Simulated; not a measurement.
**Single-point calculation, with input and output: AgMo₄S₈**

AgMo₄S₈ (slab, 13 atoms in the cell), computed with DFT PBE+D3(BJ), scalar-relativistic, plane waves, PAW, no spin polarisation.

The structure derives from an entry of the Crystallography Open Database. It belongs to a series of runs on one base structure; here: Ag at a top Mo site, density for the difference. Figures and captions count atoms from 1; the log counts them from 0 in places.

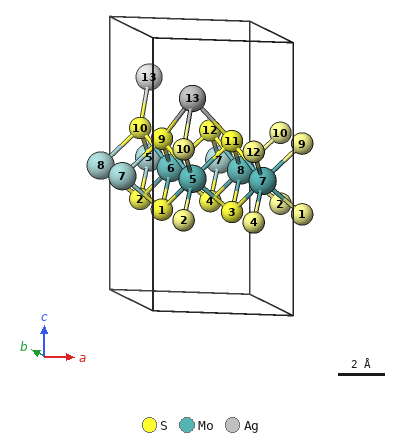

The structure (ball-and-stick view of the cell of the calculation, with the vacuum cut short, seen slightly off an axis; neighbours outside the cell are drawn fainter; atoms are numbered from 1 in the order of the input). An atom can appear more than once, as a periodic image. Near neighbours in the periodic cell (some may lie outside the picture): S has 3 Mo at 2.40 to 2.41 Å; Mo has 6 S at 2.40 to 2.41 Å; S has 1 Ag at 2.69 Å and 3 Mo at 2.41 Å; Ag has 3 S at 2.69 Å.

**Input file**
```yaml
crystal:
  lattice:
    - [6.3078984574, 0.0, 0.0]
    - [-3.1539492287, 5.4628003086, 0.0]
    - [0.0, 0.0, 22.8548663206]
  atoms:
    - { symbol: S, position: [0.1666144058, 0.3333855942, 0.3925398425] }
    - { symbol: S, position: [0.1666144058, 0.8332288115, 0.3925398425] }
    - { symbol: S, position: [0.6667711885, 0.3333855942, 0.3925398425] }
    - { symbol: S, position: [0.6666666667, 0.8333333333, 0.3929298245] }
    - { symbol: Mo, position: [0.3333333333, 0.1666666667, 0.4610132291] }
    - { symbol: Mo, position: [0.3330571788, 0.6665285894, 0.4613604015] }
    - { symbol: Mo, position: [0.8334714106, 0.1669428212, 0.4613604015] }
    - { symbol: Mo, position: [0.8334714106, 0.6665285894, 0.4613604015] }
    - { symbol: S, position: [0.167001462, 0.332998538, 0.5304516409] }
    - { symbol: S, position: [0.167001462, 0.834002924, 0.5304516409] }
    - { symbol: S, position: [0.665997076, 0.332998538, 0.5304516409] }
    - { symbol: S, position: [0.6666666667, 0.8333333333, 0.5303824749] }
    - { symbol: Ag, position: [0.3333333333, 0.1666666667, 0.6172846059] }
basis:
  ecutwfc: 420.0
  fft_grid_basis: typed
kpoints:
  mp_grid: { grid: [6, 6, 1] }
hamiltonian:
  xc: pbe
  dispersion: d3bj
  pseudopotentials: { kind: paw }
scf:
  occupations: { method: gaussian, width: 0.05 }
output:
  forces: true
  eigenvalues: true
  write_density: true
  volumetric_format: npy
  bader: true
efield:
  axis: 3
  dipole_correction: true
  ramp_width: 0.04
checkpoint:
  read: start.run
  write: ck
  compress: false
  write_wavefunctions: false
  write_every: 100000
```

Command:
```bash
dft run input.yaml --threads 4 --pin off --max-ram 8847MiB --backend cpu --events-out ev --progress --plain --runs-dir out
```

**What the program printed**
```
Warning: checkpoint.read: spin treatment differs: saved collinear, current unpolarized; the saved charge density seeds this run and the saved magnetisation is not carried: this deck is unpolarised; the saved density holds an absolute magnetisation of 6.9e-5 μB; saved orbitals and DFT+U occupations are not carried; the saved PAW projector densities are carried summed over spin
Engine: dft, aarch64-unknown-linux-gnu
Pseudopotentials: kind: paw
Pseudopotential: S, paw, valence charge 6, recommended cutoff 420 eV (normal), S.paw
Pseudopotential: Mo, paw, valence charge 14, recommended cutoff 420 eV (normal), Mo.paw
Pseudopotential: Ag, paw, valence charge 19, recommended cutoff 420 eV (normal), Ag.paw
Functional definition: PBE
  parameter kappa = 0.804
  parameter beta = 0.06672455060314922
  exchange = pbe_x(kappa = kappa, mu = beta*pi^2/3)
  correlation = pbe_c(beta = beta)
Crystal: 13 atoms, lattice volume = 787.551 Å³
Basis set: ecut = 420 eV, 15425 PW (Γ), exchange–correlation on 90×90×320 points (8 copies of the dense FFT grid, shifted against one another)
Bands: 75, of which v1, the nominal top of the filled ones, is band 62 counted from 1 (61 counted from 0)
Symmetry: 6 space group operations
Space group: P3m1 (ITA 156), of the structure as read, at distance tolerance 9.2e-5 Å
k-points: 7 of 36 (time reversal used)
Non-local potential: S, projectors of the file, l = 0: 2, l = 1: 2, l = 2: 2
Non-local potential: Mo, projectors of the file, l = 0: 3, l = 1: 2, l = 2: 2, l = 3: 1
Non-local potential: Ag, projectors of the file, l = 0: 3, l = 1: 2, l = 2: 2, l = 3: 1
PAW form: soft (Blöchl's): semilocal exchange-correlation on the pseudo side does not see the compensation charge
PAW one-centre angular grid: S, 110 points (default); XC on 64 Gauss nodes
PAW one-centre angular grid: Mo, 590 points (default); XC on 64 Gauss nodes
PAW one-centre angular grid: Ag, 590 points (default); XC on 64 Gauss nodes
Initial density: read from a saved state, or passed on in memory by an earlier SCF of this step, an earlier step, the calling program or the single point that the run made first
Initial wavefunctions: pseudopotential atomic-orbital guess
Functional: x = pbe(κ = 0.804, μ = 0.2195149727645171), c = pbe(β = 0.06672455060314922)
iter 1 solved again at ethr=5.18e-8 eV; its pass at ethr=3.10e-3 eV (dr2=6.37e-5 eV) is discarded
SCF iter   1: F=—  HF=-34644.029535 eV  |F-HF|=—  |Δ(HF+E_count)|=         —  Δρ=7.96e-7  dr2=4.69e-9  ethr=5.18e-8  p=0.172 e·Å  D=3.95e-2 V/Å  ΔV_dip=-0.90 eV  dr2_dipole=2.19e-12  V_vac-E_F(+/−)=3.70/4.60 eV  ⟨swp⟩=4.9  Hψ=4432  notcnv=0
efield: sawtooth ramp at fractional position 0.9800 (handed on by an earlier solve), width 0.0400; the density the first Hamiltonian is built on has a dipole p = 0.172 e·Å; the dipole correction subtracts the counter field D = 3.95e-2 V/Å, which shifts the + side's vacuum level by -0.90 eV against the − side's; the planar-averaged density in the ramp window peaks in size at 2.2e-6 e/Å³
eigensolver tolerance schedule: the retry pair's looser diagonalisation over-reported the residual by 13574.19 of it (diagonalisation noise at 0.29 of the residual, at the tolerance the schedule requests for it); recorded, not acted on — ethr = c·dr2/N_el stays at c = 1.0e-1
preconditioner: auto → LDOS  [insulator: Δε(μ)=0.171 eV  Ē_g=7.456 eV  σ=0.050 eV  W_gap=0.83  n_scr=86 (ndim 8)  ℏωp=12.1 eV  f_vac=0.671  D(μ)=2.37/eV (n_scr^D=4)  ε∞_Penn≈3.6  β→1.0]
SCF iter   2: F=—  HF=-34644.029729 eV  |F-HF|=—  |Δ(HF+E_count)|=   1.94e-4  Δρ=1.11e-6  dr2=2.01e-8  ethr=3.82e-12  p=0.172 e·Å  D=3.95e-2 V/Å  ΔV_dip=-0.90 eV  dr2_dipole=5.55e-10  V_vac-E_F(+/−)=3.70/4.60 eV  ⟨swp⟩=12.0  Hψ=2743  notcnv=0
SCF iter   3: F=-34644.029729 eV  HF=-34644.029729 eV  |F-HF|=7.87e-9  |Δ(HF+E_count)|=   1.45e-9  Δρ=5.66e-7  dr2=8.34e-9  ethr=3.82e-12  p=0.172 e·Å  D=3.95e-2 V/Å  ΔV_dip=-0.90 eV  dr2_dipole=9.00e-10  V_vac-E_F(+/−)=3.70/4.60 eV  ⟨swp⟩=2.0  Hψ=1691  notcnv=0
SCF 1 converged in 3 iterations: F = -34644.029729 eV  dr2 = 8.34e-9
  greatest PAW one-centre occupation: 1.000 electrons in one spin orbital (limit 2), on the Ag atom at site 12 (counted from 0), in its partial waves of l = 0
SCF converged after 3 iterations
Free energy (F): -34644.029729 eV
Harris-Foulkes:  -34644.029729 eV  (|F-HF|=7.87e-9)
Internal energy: -34644.026768 eV  (E = F + TS)
E sigma→0 (E₀):  -34644.028249 eV
Entropy (-TS):   -0.002961 eV (-0.228 meV/atom)
Fermi energy:    0.649607 eV
Dipole field:    D = 0.039498 V/Å  (p = 0.171908 e·Å, saw-weighted, corrected)
Work function:   Φ+ = 3.6997 eV   Φ− = 4.6024 eV
Levels:          The Fermi level and band energies are counted from a zero that moves with the ramp; work functions are not
--- Per-component energies (eV) ---
  E_band       = -2310.240448
  E_kinetic    = 3155.329073
  E_local      = -94609.009994  (includes V_loc(G=0)·N_el)
  E_nonlocal   = 879.569295
  E_hartree    = 45572.495573
  E_xc         = -1697.615648
  E_vxc        = -1852.995945  (∫ρ·V_xc dr)
  E_paw        = -21511.161364  (= ΣΔE_a)
  E_vpaw       = -1029.757836  (= ΣTr[D̂ρ^β])
  E_aug_tail   = 0.000478  (compensation charges beyond the density's cutoff)
  E_efield     = 0.003395  (sawtooth field / dipole correction)
  E_vefield    = 1.619562  (∫n·V_field dr)
  E_ewald      = 33570.623567
  E_disp       = -4.261143  (pairwise vdW)
  E_smearing   = -0.002961  (= −TS)
  E_closure    = -0.000000  (closes the sum)
  Σ components = -34644.029729   (vs F -34644.029729, Δ=0.00e0)
--- Forces (eV/Å), atoms counted from 1 ---
  atom   1  S     -0.01128797     0.00651711     0.00472148
  atom   2  S     -0.00000000    -0.01303423     0.00472148
  atom   3  S      0.01128797     0.00651711     0.00472148
  atom   4  S      0.00000000     0.00000000    -0.00821548
  atom   5  Mo     0.00000000     0.00000000     0.00406427
  atom   6  Mo     0.01010651     0.00583500    -0.00327849
  atom   7  Mo     0.00000000    -0.01166999    -0.00327849
  atom   8  Mo    -0.01010651     0.00583500    -0.00327849
  atom   9  S     -0.00111963     0.00064642     0.00235730
  atom  10  S      0.00000000    -0.00129283     0.00235730
  atom  11  S      0.00111963     0.00064642     0.00235730
  atom  12  S      0.00000000     0.00000000     0.00536092
  atom  13  Ag     0.00000000     0.00000000    -0.01264988
  max |Σ_I F_I| component: 3.93e-5 eV/Å
--- Band table (eV; the first three rows and the last of 7) ---
  k-point 0: bands = ["-90.9192", "-61.5447", "-61.5090", "-61.5090", "-61.4592", "-54.4533", "-54.4283", "-54.4283", "-35.8647", "-35.8534", "-35.8534", "-35.7161", "-35.6457", "-35.6457", "-35.5596", "-35.5505", "-35.5428", "-35.5428", "-35.4501", "-35.4501", "-14.9875", "-13.7123", "-13.1172", "-13.1172", "-12.9879", "-12.8230", "-12.8230", "-12.8093", "-6.8509", "-6.6823", "-6.6823", "-6.5368", "-5.8450", "-5.6926", "-5.6926", "-5.0819", "-5.0819", "-4.9397", "-4.0632", "-4.0632", "-3.8958", "-3.6372", "-3.6372", "-3.3696", "-3.3344", "-3.3344", "-3.2335", "-3.2335", "-2.9452", "-2.6896", "-2.4343", "-2.4343", "-2.1457", "-2.1457", "-1.6852", "-1.6170", "-1.6170", "-1.3797", "-1.3692", "-1.3692", "-1.0295", "1.1326", "1.6261", "1.6369", "1.6369", "2.0271", "2.0271", "2.0760", "2.0760", "2.1066", "2.2970", "2.2970", "2.8896", "3.1086", "3.1086"]
  k-point 1: bands = ["-90.9192", "-61.5422", "-61.5109", "-61.5090", "-61.4597", "-54.4533", "-54.4283", "-54.4283", "-35.8480", "-35.8384", "-35.8294", "-35.7112", "-35.6495", "-35.6457", "-35.5642", "-35.5608", "-35.5581", "-35.5388", "-35.4779", "-35.4564", "-14.8825", "-13.6666", "-13.2441", "-13.1217", "-13.0243", "-12.8999", "-12.8211", "-12.8103", "-6.7154", "-6.5353", "-6.5186", "-6.4078", "-5.8005", "-5.7081", "-5.5634", "-5.0542", "-5.0336", "-4.8767", "-4.1222", "-4.0247", "-3.8858", "-3.6512", "-3.6069", "-3.5034", "-3.3920", "-3.3271", "-3.2970", "-3.1866", "-3.1466", "-2.6285", "-2.4503", "-2.4429", "-2.3077", "-2.1477", "-2.1458", "-1.9878", "-1.7194", "-1.5429", "-1.2250", "-1.2148", "-1.0255", "1.0144", "1.5760", "1.6065", "1.6319", "1.8657", "1.9603", "2.0553", "2.0605", "2.1048", "2.1251", "2.2902", "2.9008", "3.0495", "3.0755"]
  k-point 2: bands = ["-90.9192", "-61.5358", "-61.5163", "-61.5090", "-61.4608", "-54.4533", "-54.4283", "-54.4283", "-35.8122", "-35.8013", "-35.7582", "-35.6984", "-35.6602", "-35.6458", "-35.6023", "-35.5953", "-35.5631", "-35.5523", "-35.5226", "-35.4732", "-14.5840", "-13.6515", "-13.5208", "-13.1313", "-13.1222", "-13.0164", "-12.8167", "-12.8042", "-6.4176", "-6.1847", "-6.1490", "-6.0768", "-5.7615", "-5.7339", "-5.1620", "-4.9765", "-4.9209", "-4.7056", "-4.2667", "-4.0995", "-4.0553", "-3.8223", "-3.7747", "-3.6073", "-3.5365", "-3.3870", "-3.3279", "-3.2493", "-2.9790", "-2.9393", "-2.8352", "-2.7207", "-2.4704", "-2.3444", "-2.2627", "-1.9812", "-1.9283", "-1.7138", "-1.2052", "-1.2046", "-1.1408", "0.6839", "1.4598", "1.4850", "1.5291", "1.5330", "1.8070", "1.8790", "2.0370", "2.1006", "2.1880", "2.5063", "2.5579", "2.6585", "2.6669"]
  k-point 6: bands = ["-90.9192", "-61.5250", "-61.5247", "-61.5108", "-61.4615", "-54.4533", "-54.4283", "-54.4283", "-35.7575", "-35.7146", "-35.6941", "-35.6862", "-35.6836", "-35.6762", "-35.6761", "-35.6498", "-35.5644", "-35.5376", "-35.5258", "-35.5239", "-13.9702", "-13.8964", "-13.8353", "-13.2437", "-13.2173", "-13.1805", "-12.8115", "-12.6110", "-6.2904", "-6.0574", "-5.7775", "-5.7559", "-5.4900", "-5.0851", "-4.8555", "-4.8459", "-4.7017", "-4.5969", "-4.5859", "-4.4631", "-4.4501", "-4.0962", "-4.0697", "-3.9853", "-3.8528", "-3.5718", "-3.3382", "-3.3043", "-3.2502", "-3.2254", "-2.7941", "-2.6448", "-2.6326", "-2.4519", "-1.9171", "-1.7755", "-1.7209", "-1.5253", "-1.5149", "-1.4912", "-0.7232", "0.3881", "1.0359", "1.0632", "1.0800", "1.5068", "1.7604", "1.7637", "1.8641", "1.9050", "1.9389", "2.1737", "2.3119", "2.7995", "3.4077"]
--- Bader charges: 13 sites ---
  site symbol  charge [e]  shift [e]
     0      S     -0.6149     0.0010
     1      S     -0.6149     0.0010
     2      S     -0.6149     0.0010
     3      S     -0.6083     0.0010
     4     Mo      1.2113     0.0019
     5     Mo      1.2140     0.0020
     6     Mo      1.2140     0.0020
     7     Mo      1.2140     0.0020
     8      S     -0.6604     0.0010
     9      S     -0.6604     0.0010
    10      S     -0.6604     0.0010
    11      S     -0.6489     0.0010
    12     Ag      0.2299     0.0004
  estimated error of the sums over rays = 6.6e-4 e
```

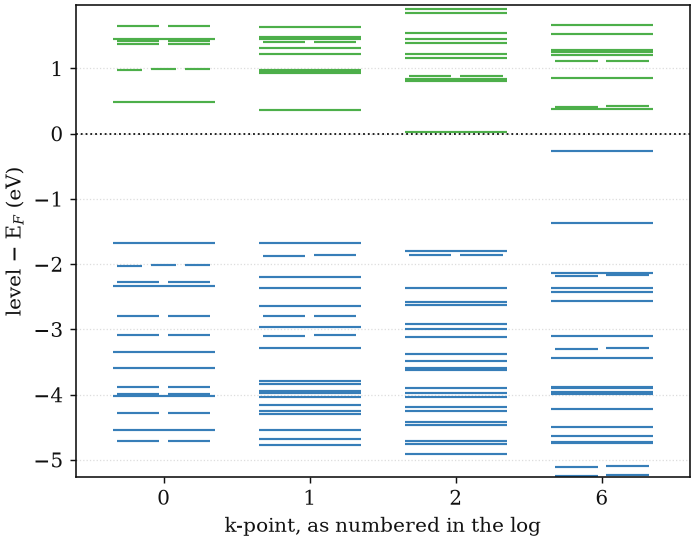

Kohn–Sham levels near the Fermi level (dotted) at the few k-points that the log prints; levels within 0.02 eV of each other stand side by side. The system is metallic on the full mesh.

**Summary**

```json
{"quantity": "outcome", "value": "converged"}
{"quantity": "electrons treated", "value": "123"}
{"quantity": "free energy", "value": "−34644.0297 eV"}
{"quantity": "work function, top face", "value": "3.70 eV"}
{"quantity": "work function, bottom face", "value": "4.60 eV"}
{"quantity": "Fermi energy", "value": "0.650 eV"}
{"quantity": "gap on the k-point mesh", "value": "none (metallic)"}
{"quantity": "work function (upper face)", "value": "3.70 eV"}
{"quantity": "largest force (length of the vector)", "value": "0.014 eV/Å"}
{"quantity": "hardware", "value": "4 threads of Arm Neoverse V2, 24 GiB of memory available, shared host"}
{"quantity": "wall time", "value": "28 s (CPU time 1.8 min)"}
{"quantity": "peak memory", "value": "1.5 GiB"}
```

The cell holds an odd number of electrons but the run has no spin polarisation, so a band is left half filled.
